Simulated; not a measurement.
## Charge state 0 of H_i (antibonding, by C) in SiC (F-43m)

Aim: the structure, spin and electronic states of H_i (antibonding, by C) in SiC (F-43m) with charge 0. The model is a cell of 54 host atoms with 1 H put in.

Method: plane-wave PAW DFT, r2SCAN; relaxation and single points of a defect supercell.

## (1) Set-up

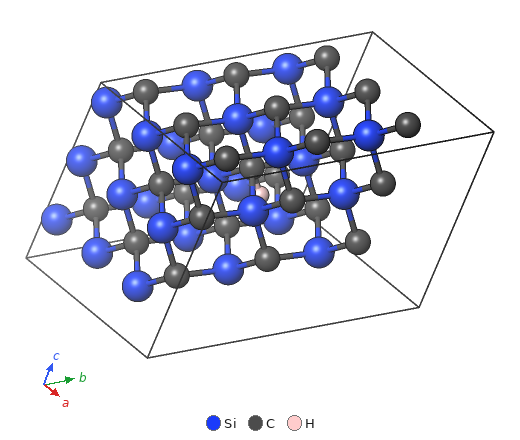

The starting structure, seen slightly off an axis (silicon blue, carbon dark grey, hydrogen pink).

The cell holds 55 atoms: 27 Si, 27 C and 1 H. Cell: a = 8.964 Å, b = 8.964 Å, c = 8.964 Å, α = 60.0°, β = 60.0°, γ = 60.0°. It derives from SiC (space group F-43m). Nearest the centre at fractional (0.465, 0.465, 0.271): H55 at 0.00 Å, C28 at 1.07 Å, Si33 at 1.78 Å, Si45 at 1.78 Å, Si27 at 1.78 Å, C44 at 2.21 Å, C32 at 2.21 Å, C26 at 2.21 Å.

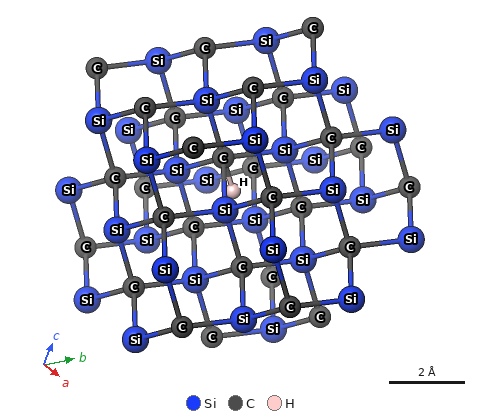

The atoms within 5 Å of the centre.

Coordinates:

```xyz
55
Lattice="0.0000 6.3388 6.3388 6.3388 0.0000 6.3388 6.3388 6.3388 0.0000" Properties=species:S:1:pos:R:3 pbc="T T T"
Si    0.0000    0.0000    0.0000
C     1.0565    1.0565    1.0565
Si    2.1129    2.1129    0.0000
C     3.1694    3.1694    1.0565
Si    4.2259    4.2259    0.0000
C     5.2824    5.2824    1.0565
Si    2.1129    0.0000    2.1129
C     3.1694    1.0565    3.1694
Si    4.2259    2.1129    2.1129
C     5.2824    3.1694    3.1694
Si    6.3388    4.2259    2.1129
C     7.3953    5.2824    3.1694
Si    4.2259    0.0000    4.2259
C     5.2824    1.0565    5.2824
Si    6.3388    2.1129    4.2259
C     7.3953    3.1694    5.2824
Si    8.4518    4.2259    4.2259
C     9.5083    5.2824    5.2824
Si    0.0000    2.1129    2.1129
C     1.0565    3.1694    3.1694
Si    2.1129    4.2259    2.1129
C     3.1694    5.2824    3.1694
Si    4.2259    6.3388    2.1129
C     5.2824    7.3953    3.1694
Si    2.1129    2.1129    4.2259
C     3.1694    3.1694    5.2824
Si    4.2259    4.2259    4.2259
C     5.2824    5.2824    5.2824
Si    6.3388    6.3388    4.2259
C     7.3953    7.3953    5.2824
Si    4.2259    2.1129    6.3388
C     5.2824    3.1694    7.3953
Si    6.3388    4.2259    6.3388
C     7.3953    5.2824    7.3953
Si    8.4518    6.3388    6.3388
C     9.5083    7.3953    7.3953
Si    0.0000    4.2259    4.2259
C     1.0565    5.2824    5.2824
Si    2.1129    6.3388    4.2259
C     3.1694    7.3953    5.2824
Si    4.2259    8.4518    4.2259
C     5.2824    9.5083    5.2824
Si    2.1129    4.2259    6.3388
C     3.1694    5.2824    7.3953
Si    4.2259    6.3388    6.3388
C     5.2824    7.3953    7.3953
Si    6.3388    8.4518    6.3388
C     7.3953    9.5083    7.3953
Si    4.2259    4.2259    8.4518
C     5.2824    5.2824    9.5083
Si    6.3388    6.3388    8.4518
C     7.3953    7.3953    9.5083
Si    8.4518    8.4518    8.4518
C     9.5083    9.5083    9.5083
H     4.6668    4.6668    5.8979
```

Screening for the image-charge correction: ε∞ = 7.06, ε0 = 10.43, computed on the host (DFPT, PBEsol, on the r2SCAN cell), and a cell off the functional's own equilibrium shifts the ionic part.

The relaxed host is scaled by −3.0 % along all axes; the dielectric constants are those of the unstrained host.

The cell's shortest repeat is 9.0 Å.

The total moment is held at 1 μB.

## (2) Relaxation, r2SCAN

Each atom starts 0.05 Å or so off its site in a random direction: a symmetric start keeps its symmetry, and would miss off-centre moves and Jahn–Teller distortions. Forces are taken on a 2×2×2 shifted mesh. The electron count is odd, so at least one spin is unpaired; this run locks the moment at 1 μB.

Contents of q0_M1.relax/input.yaml:

```yaml
crystal:
  lattice:
    - [0.0, 2.11294736, 2.11294736]
    - [2.11294736, 0.0, 2.11294736]
    - [2.11294736, 2.11294736, 0.0]
  atoms:
    - { symbol: Si, position: [0.0, 0.0, 0.0] }
    - { symbol: C, position: [0.25, 0.25, 0.25] }
  supercell: [3, 3, 3]
  defects:
    - { interstitial: { symbol: H, position: [0.465221, 0.465221, 0.271005] } }
basis:
  ecutwfc: 500
  xc_grid: 2
hamiltonian:
  xc: r2scan
  pseudopotentials: { kind: paw, paw: { folder: soft_1 } }
kpoints:
  mp_grid: { grid: [2, 2, 2], shift: [0.5, 0.5, 0.5] }
magnetization:
  spin_polarized: true
  initial_magnetization: 1
  spin_locking: { lock_magnetization: hard }
scf:
  occupations: { method: fixed }
  max_iter: 60
output:
  forces: true
  charged_corrections: { epsilon: 7.06, static_epsilon: 10.43 }
relax:
  f_tol: 0.02
  max_steps: 80
  random_displacement: { amplitude: 0.05, seed: 4136 }
checkpoint:
  write: "../q0_M1.relax.run"
  compress: false
  write_wavefunctions: true
  write_every: 100000
```

On the command line:

```bash
dft run input.yaml --threads 4 --pin off --max-ram 7536MiB --backend cpu --events-out ev --progress --plain --runs-dir out
```

Numbers of over 12 decimals in the logs are rounded to 6 here.

The log of the run:

```text
[... repeated set-up lines and file paths are left out, and long positions are rounded to six places ...]
Warning: This run holds its total moment fixed (magnetization.spin_locking.lock_magnetization: hard) and mixes its density by anderson or broyden (scf.mixing.algorithm, typed or taken by auto). [...]
Engine: dft, aarch64-unknown-linux-gnu
Pseudopotentials: kind: paw
Pseudopotential: Si, paw, valence charge 4, recommended cutoff 500 eV (meta_gga), soft_1/Si.paw
Pseudopotential: C, paw, valence charge 4, recommended cutoff 500 eV (meta_gga), soft_1/C.paw
Pseudopotential: H, paw, valence charge 1, recommended cutoff 500 eV (meta_gga), soft_1/H.paw
Functional definition: r2SCAN
  parameter k0 = 0.174
  parameter k1 = 0.065
  parameter a1 = 4.9479
  exchange = r2scan_x(k0 = k0, k1 = k1, a1 = a1)
  correlation = r2scan_c
Crystal: 55 atoms, lattice volume = 509.401 Å³
Basis set: ecut = 500 eV, 12939 PW (Γ), exchange–correlation on 144×144×144 points (8 copies of the dense FFT grid, shifted against one another)
Bands: 164, of which v1, the nominal top of the filled ones, is band 109 counted from 1 (108 counted from 0)
Symmetry: 1 space group operations
k-points: 4 of 8 (time reversal used)
Non-local potential: Si, projectors of the file, l = 0: 2, l = 1: 2, l = 2: 1
Non-local potential: C, projectors of the file, l = 0: 2, l = 1: 2, l = 2: 1
Non-local potential: H, projectors of the file, l = 0: 2, l = 1: 1
PAW form: soft (Blöchl's): semilocal exchange-correlation on the pseudo side does not see the compensation charge
PAW frozen core: Si, regenerated for the run's functional (the file was generated under x = pbe(κ = 0.804, μ = 0.219515), c = pbe(β = 0.066725))
PAW frozen core: C, regenerated for the run's functional (the file was generated under x = pbe(κ = 0.804, μ = 0.219515), c = pbe(β = 0.066725))
PAW one-centre angular grid: Si, 302 points (default); XC on 160 Gauss nodes
PAW one-centre angular grid: C, 302 points (default); XC on 219 of its mesh's 2255 points in the sphere
PAW one-centre angular grid: H, 302 points (default); XC on 160 Gauss nodes
Initial density: superposition of atomic densities (chi_scale 0.1, normalization cell)
Starting moments: Σ|m| = 1 μB on 55 of 55 sites
Initial wavefunctions: pseudopotential atomic-orbital guess
Functional: x = r2scan, c = r2scan; τ floored in thin density (d = 2e-4 eV/Å³)
SCF iter   1: F=—  HF=-24114.522109 eV  |F-HF|=—  |Δ(HF+E_count)|=         —  Δρ=8.21e-2 (↑8.08e-2 ↓8.21e-2)  dr2=1.60e2  dr2_τ=4.60e0  dr2_m=4.94e-3  M=1.000 μB ∫|m|=1.000 μB  β_m=1.20  ethr=3.10e-3  ⟨swp⟩=5.0  Hψ=4591  notcnv=0  defer=407
preconditioner: auto → Resta (q_TF=auto, 2.367 Å⁻¹)  ε∞=3.7  [insulator: Δε(μ)=0.135 eV  Ē_g=14.659 eV  n_scr=112 (ndim 8)  ℏωp=24.2 eV  f_vac=0.000  ε∞_Penn≈3.7]
spin=Collinear: Resta preconditioning applied to the charge; magnetization (m = ρ↑ − ρ↓) channel mixes plain (no charge-response kernel on spin).
SCF iter   2: F=—  HF=-24082.910290 eV  |F-HF|=—  |Δ(HF+E_count)|=    3.16e1  Δρ=4.80e-2 (↑4.79e-2 ↓4.80e-2)  dr2=5.40e1  dr2_τ=2.26e-1  dr2_m=1.07e-4  M=1.000 μB ∫|m|=1.018 μB  β_m=1.20  ethr=3.10e-3  ⟨swp⟩=3.0  Hψ=2308  notcnv=0  defer=424  κ⁻¹=1.0e0(r=1)
SCF iter   3: F=—  HF=-24071.514321 eV  |F-HF|=—  |Δ(HF+E_count)|=    1.14e1  Δρ=1.69e-2 (↑1.69e-2 ↓1.68e-2)  dr2=4.06e0  dr2_τ=2.03e-2  dr2_m=1.23e-4  M=1.000 μB ∫|m|=1.065 μB  β_m=1.20  ethr=3.10e-3  ⟨swp⟩=3.5  Hψ=2389  notcnv=0  defer=415  κ⁻¹=6.6e-2(r=2)
SCF iter   4: F=—  HF=-24071.907187 eV  |F-HF|=—  |Δ(HF+E_count)|=   3.93e-1  Δρ=1.11e-2 (↑1.10e-2 ↓1.11e-2)  dr2=1.35e0  dr2_τ=8.37e-3  dr2_m=8.55e-5  M=1.000 μB ∫|m|=1.055 μB  β_m=1.20  ethr=1.87e-3  ⟨swp⟩=3.0  Hψ=2191  notcnv=0  defer=423  κ⁻¹=2.7e-3(r=3)
SCF iter   5: F=—  HF=-24072.172244 eV  |F-HF|=—  |Δ(HF+E_count)|=   2.65e-1  Δρ=1.27e-3 (↑1.26e-3 ↓1.27e-3)  dr2=2.04e-2  dr2_τ=4.43e-4  dr2_m=2.66e-4  M=1.000 μB ∫|m|=1.028 μB  β_m=1.20  ethr=6.22e-4  ⟨swp⟩=3.0  Hψ=1806  notcnv=0  defer=424  κ⁻¹=5.6e-5(r=4)
SCF iter   6: F=—  HF=-24072.171756 eV  |F-HF|=—  |Δ(HF+E_count)|=   4.88e-4  Δρ=7.39e-4 (↑7.39e-4 ↓7.06e-4)  dr2=7.51e-3  dr2_τ=5.05e-5  dr2_m=2.41e-5  M=1.000 μB ∫|m|=1.033 μB  β_m=1.20  ethr=9.40e-6  ⟨swp⟩=2.2  Hψ=1805  notcnv=0  defer=428  κ⁻¹=4.1e-5(r=5)
SCF iter   7: F=—  HF=-24072.173200 eV  |F-HF|=—  |Δ(HF+E_count)|=   1.44e-3  Δρ=2.78e-4 (↑2.78e-4 ↓2.61e-4)  dr2=9.41e-4  dr2_τ=8.91e-6  dr2_m=2.16e-5  M=1.000 μB ∫|m|=1.038 μB  β_m=1.20  ethr=3.46e-6  ⟨swp⟩=2.6  Hψ=2201  notcnv=0  defer=428  κ⁻¹=4.7e-6(r=6)
SCF iter   8: F=—  HF=-24072.173426 eV  |F-HF|=—  |Δ(HF+E_count)|=   2.26e-4  Δρ=1.80e-4 (↑1.80e-4 ↓1.66e-4)  dr2=4.13e-4  dr2_τ=2.20e-6  dr2_m=3.36e-6  M=1.000 μB ∫|m|=1.034 μB  β_m=1.20  ethr=4.34e-7  ⟨swp⟩=2.2  Hψ=1457  notcnv=0  defer=428  κ⁻¹=1.4e-6(r=7)
SCF iter   9: F=—  HF=-24072.173579 eV  |F-HF|=—  |Δ(HF+E_count)|=   1.53e-4  Δρ=3.61e-5 (↑3.61e-5 ↓3.25e-5)  dr2=1.23e-5  dr2_τ=3.00e-7  dr2_m=1.59e-6  M=1.000 μB ∫|m|=1.032 μB  β_m=1.20  ethr=1.91e-7  ⟨swp⟩=2.0  Hψ=1786  notcnv=0  defer=428  κ⁻¹=1.7e-7(r=8)
SCF iter  10: F=—  HF=-24072.173587 eV  |F-HF|=—  |Δ(HF+E_count)|=   7.80e-6  Δρ=1.85e-5 (↑1.73e-5 ↓1.85e-5)  dr2=4.29e-6  dr2_τ=3.29e-8  dr2_m=6.98e-8  M=1.000 μB ∫|m|=1.033 μB  β_m=1.20  ethr=4.61e-9  ⟨swp⟩=4.0  Hψ=3734  notcnv=0  κ⁻¹=5.8e-8(r=8)
SCF iter  11: F=—  HF=-24072.173584 eV  |F-HF|=—  |Δ(HF+E_count)|=   2.49e-6  Δρ=8.62e-6 (↑8.62e-6 ↓8.18e-6)  dr2=8.88e-7  dr2_τ=1.06e-8  dr2_m=4.00e-8  M=1.000 μB ∫|m|=1.033 μB  β_m=1.20  ethr=1.98e-9  ⟨swp⟩=3.0  Hψ=3080  notcnv=0  κ⁻¹=1.9e-7(r=8)
SCF iter  12: F=-24072.173585 eV  HF=-24072.173584 eV  |F-HF|=7.50e-8  |Δ(HF+E_count)|=   2.45e-8  Δρ=3.27e-6 (↑3.04e-6 ↓3.27e-6)  dr2=1.50e-7  dr2_τ=1.18e-9  dr2_m=2.08e-9  M=1.000 μB ∫|m|=1.033 μB  ethr=4.09e-10  ⟨swp⟩=3.0  Hψ=3045  notcnv=0
SCF 1 converged in 12 iterations: F = -24072.173585 eV  dr2 = 1.50e-7
  greatest PAW one-centre occupation: 0.696 electrons in one spin orbital (limit 2), on the C atom at site 27 (counted from 0), in its partial waves of l = 0
relax step   1: F+E_penalty+E_count = -24072.17358457 eV  Δ(F+E_penalty+E_count) = +0.000e0 eV  max|allowed force component| = 4.503e0 eV/Å  Δτ_max = 0.0000 Å  (12 SCF iters, dr2 threshold 1.00e-5 eV, accepted)
[... the SCF cycles and remarks between the steps are left out from here to the last step ...]
relax step   2: F+E_penalty+E_count = -24074.36358397 eV  Δ(F+E_penalty+E_count) = -2.190e0 eV  max|allowed force component| = 2.028e0 eV/Å  Δτ_max = 0.0948 Å  (7 SCF iters, dr2 threshold 1.00e-4 eV, accepted)
[...]
relax step   6: F+E_penalty+E_count = -24074.99104371 eV  Δ(F+E_penalty+E_count) = -3.275e-4 eV  max|allowed force component| = 2.464e-2 eV/Å  Δτ_max = 0.0136 Å  (6 SCF iters, accepted)
relax step   7: F+E_penalty+E_count = -24074.99186144 eV  Δ(F+E_penalty+E_count) = -8.177e-4 eV  max|allowed force component| = 4.318e-2 eV/Å  Δτ_max = 0.0533 Å  (8 SCF iters, accepted)
relax step   8: F+E_penalty+E_count = -24074.99200341 eV  Δ(F+E_penalty+E_count) = -1.420e-4 eV  max|allowed force component| = 1.090e-1 eV/Å  Δτ_max = 0.0908 Å  (8 SCF iters, dr2 threshold 1.76e-6 eV, accepted)
relax step   9: F+E_penalty+E_count = -24074.99332058 eV  Δ(F+E_penalty+E_count) = -1.317e-3 eV  max|allowed force component| = 7.556e-2 eV/Å  Δτ_max = 0.0204 Å  (5 SCF iters, dr2 threshold 1.19e-5 eV, accepted)
relax step  10: F+E_penalty+E_count = -24074.99476271 eV  Δ(F+E_penalty+E_count) = -1.442e-3 eV  max|allowed force component| = 3.812e-2 eV/Å  Δτ_max = 0.0407 Å  (7 SCF iters, dr2 threshold 2.74e-6 eV, accepted)
relax step  11: F+E_penalty+E_count = -24074.99572205 eV  Δ(F+E_penalty+E_count) = -9.593e-4 eV  max|allowed force component| = 1.166e-1 eV/Å  Δτ_max = 0.1170 Å  (11 SCF iters, accepted)
relax step  12: F+E_penalty+E_count = -24074.99900172 eV  Δ(F+E_penalty+E_count) = -3.280e-3 eV  max|allowed force component| = 4.960e-2 eV/Å  Δτ_max = 0.0163 Å  (6 SCF iters, dr2 threshold 3.46e-6 eV, accepted)
relax step  13: F+E_penalty+E_count = -24074.99955589 eV  Δ(F+E_penalty+E_count) = -5.542e-4 eV  max|allowed force component| = 5.067e-2 eV/Å  Δτ_max = 0.0365 Å  (8 SCF iters, dr2 threshold 4.45e-7 eV, accepted)
relax step  14: F+E_penalty+E_count = -24074.99995757 eV  Δ(F+E_penalty+E_count) = -4.017e-4 eV  max|allowed force component| = 1.771e-2 eV/Å  Δτ_max = 0.0187 Å  (7 SCF iters, dr2 threshold 4.65e-7 eV, accepted)
iter 1 solved again at ethr=1.20e-11 eV; its pass at ethr=3.10e-3 eV (dr2=2.61e-8 eV) is discarded
SCF iter   1: F=—  HF=-24074.999958 eV  |F-HF|=—  |Δ(HF+E_count)|=         —  Δρ=1.54e-6 (↑1.44e-6 ↓1.54e-6)  dr2=2.62e-8  dr2_τ=2.94e-10  dr2_m=4.87e-10  M=1.000 μB ∫|m|=1.030 μB  β_m=1.20  ethr=1.20e-11  ⟨swp⟩=1.0  Hψ=3088  notcnv=0  defer=407
SCF iter   2: F=-24074.999958 eV  HF=-24074.999958 eV  |F-HF|=8.61e-9  |Δ(HF+E_count)|=   9.67e-9  Δρ=1.09e-6 (↑1.07e-6 ↓1.09e-6)  dr2=1.35e-8  dr2_τ=1.51e-10  dr2_m=2.58e-11  M=1.000 μB ∫|m|=1.030 μB  ethr=1.20e-11  ⟨swp⟩=1.5  Hψ=3219  notcnv=0
SCF 15 converged in 2 iterations: F = -24074.999958 eV  dr2 = 1.35e-8
relax step  15: F+E_penalty+E_count = -24074.99995757 eV  Δ(F+E_penalty+E_count) = -4.227e-9 eV  max|allowed force component| = 1.772e-2 eV/Å  Δτ_max = 0.0000 Å  (2 SCF iters, accepted)
NSCF: frozen V_eff on 4 k-points
the band table was solved once a step of the walk had ended and its energy, with any forces and stress, was formed, with the checks that follow a solve (7758 applications of the Hamiltonian). They found nothing against the state; [...]
iter 1 solved again at ethr=6.19e-12 eV; its pass at ethr=3.10e-3 eV (dr2=1.34e-8 eV) is discarded
SCF iter   1: F=—  HF=-24074.999958 eV  |F-HF|=—  |Δ(HF+E_count)|=         —  Δρ=1.08e-6 (↑1.07e-6 ↓1.08e-6)  dr2=1.35e-8  dr2_τ=1.51e-10  dr2_m=2.55e-11  M=1.000 μB ∫|m|=1.030 μB  β_m=1.20  ethr=6.19e-12  ⟨swp⟩=1.0  Hψ=3656  notcnv=0
SCF iter   2: F=-24074.999958 eV  HF=-24074.999958 eV  |F-HF|=5.50e-9  |Δ(HF+E_count)|=   4.36e-9  Δρ=8.09e-7 (↑8.08e-7 ↓8.09e-7)  dr2=7.52e-9  dr2_τ=8.22e-11  dr2_m=1.27e-12  M=1.000 μB ∫|m|=1.030 μB  ethr=6.19e-12  ⟨swp⟩=2.1  Hψ=2213  notcnv=0
SCF 16 converged in 2 iterations: F = -24074.999958 eV  dr2 = 7.52e-9
NSCF: frozen V_eff on 4 k-points
the band table was solved once a step of the walk had ended and its energy, with any forces and stress, was formed, with the checks that follow a solve (4904 applications of the Hamiltonian). They found nothing against the state; [...]
SCF converged after 2 iterations
Stability not checked: this state was not tested for a lower state beside it, because the mixer in use, unlike msr1, does not test its closes by its own steps (another_mixer; see scf.mixing.algorithm and scf.lower_state_search)
Magnetization: 1.0000 μB (109.0000 up, 108.0000 down)
Absolute magnetization: 1.0339 μB (∫|ρ↑−ρ↓|, with the PAW one-centre terms)
Spin contamination: 0.0008 ħ² per cell (⟨S²⟩ above its minimum at these occupations)
Per-site moments (μB) at R_I (Å): [(0.00349729, 0.753994), (1.595081658022444e-5, 0.753602), (0.00466147, 0.752707), [... 52 left out ...]
Free energy (F): -24074.999958 eV
Harris-Foulkes:  -24074.999958 eV  (|F-HF|=5.50e-9)
Internal energy: -24074.999958 eV  (E = F + TS)
E sigma→0 (E₀):  -24074.999958 eV
Fermi energy:    12.974370 (↑ 13.223536, ↓ 10.481089) eV
--- Per-component energies (eV) ---
  E_band       = 896.408555
  E_kinetic    = 3772.825185
  E_local      = -2413.088759  (includes V_loc(G=0)·N_el)
  E_nonlocal   = 1217.706865
  E_hartree    = 848.077890
  E_xc         = -2797.417912
  E_vxc        = -3262.130498  (∫ρ·V_xc dr)
  E_paw        = -16750.223316  (= ΣΔE_a)
  E_vpaw       = -266.440194  (= ΣTr[D̂ρ^β])
  E_aug_tail   = 0.000298  (compensation charges beyond the density's cutoff)
  E_vtau       = 151.379997  (kinetic-family band-sum trace: ∫τ·v_τ [+ j·A + Jᵃ·Aᵃ] dr)
  E_ewald      = -7950.147620
  E_core_change = -2.732589  (= ΣΔE_core)
  E_smearing   = -0.000000  (= −TS)
  E_closure    = 0.000000  (closes the sum)
  Σ components = -24074.999958   (vs F -24074.999958, Δ=0.00e0)
--- Forces (eV/Å), atoms counted from 1 ---
  atom   1  Si    -0.00023510     0.00481936    -0.00889316
  atom   2  C     -0.00004899     0.00421272    -0.00395212
  [... 23 atoms left out ...]
  atom  26  C     -0.00839707    -0.00358525    -0.00114631
  atom  27  Si     0.01268693     0.01611516     0.00529448
  atom  28  C      0.00600516    -0.01772557    -0.01299952
  [... 2 atoms left out ...]
  atom  31  Si    -0.00327578    -0.00261081     0.00592125
  atom  32  C      0.00887845    -0.00018205    -0.00172178
  atom  33  Si    -0.01106209     0.00784801     0.00258324
  [... 10 atoms left out ...]
  atom  44  C      0.00343619    -0.00155091    -0.00027878
  atom  45  Si     0.00911657     0.00624243     0.00816559
  [... 3 atoms left out ...]
  atom  49  Si    -0.00060713     0.00924674    -0.00974842
  [... 5 atoms left out ...]
  atom  55  H     -0.00241613     0.00816848     0.00325271
  max |Σ_I F_I| component: 5.65e-3 eV/Å
--- Band table (eV; the first three rows and the last of 8) ---
  k-point 0 ↑: bands = ["-6.4775", "-5.4166", "-4.7868", "-4.3288", [... 156 left out ...] "20.1247", "20.1433", "20.1501", "20.4754"]
  k-point 1 ↑: bands = ["-6.2241", "-5.5828", "-5.1878", "-4.8410", [... 156 left out ...] "19.8518", "19.8636", "19.9845", "20.1666"]
  [... further k-points left out ...]
--- Relaxed structure (15 steps of the walk, 15 accepted, 0 SCFs on fresh bases) ---
  F+E_penalty+E_count = -24074.99995757 eV   max|allowed force component| = 1.772e-2 eV/Å
  atoms:
    - { symbol: Si, position: [0.000186, -0.000645, -0.000423] }
    - { symbol: C, position: [0.083942, 0.083076, 0.082096] }
    [... 23 atoms left out ...]
    - { symbol: C, position: [0.417126, 0.416295, 0.082640] }
    - { symbol: Si, position: [0.329848, 0.328891, 0.331901] }
    - { symbol: C, position: [0.418938, 0.417755, 0.408341] }
    [... 2 atoms left out ...]
    - { symbol: Si, position: [0.332157, 0.666847, -0.000191] }
    - { symbol: C, position: [0.415423, 0.750379, 0.084275] }
    - { symbol: Si, position: [0.321916, 0.681578, 0.334399] }
    [... 10 atoms left out ...]
    - { symbol: C, position: [0.751257, 0.414573, 0.084222] }
    - { symbol: Si, position: [0.682234, 0.321139, 0.334291] }
    [... 3 atoms left out ...]
    - { symbol: Si, position: [0.667150, 0.666331, 0.000418] }
    [... 5 atoms left out ...]
    - { symbol: H, position: [0.490868, 0.491051, 0.264693] }
```

Run time: 13 min. Hardware: 4 threads of Arm Neoverse V1, shared host; peak memory 3 GiB; 49 min of CPU time.

(Continued in part 2 of 2.)

[Logs are printed without paths, hosts, clocks, repeated set-up lines and the standing remarks that a program may print on its own settings, such as how far it seeks lower states.]

[Hosts, paths, dates, database ids (printed as entryN), source tags and the programs' standing remarks are cut or masked in the printed files.]

[A defect's name tells the site on which it was built; relaxed atoms can leave that site.]

[For some hosts the program warned that the k-mesh of the response run may be too coarse for force constants and the static dielectric constant; such warnings are not shown here.]
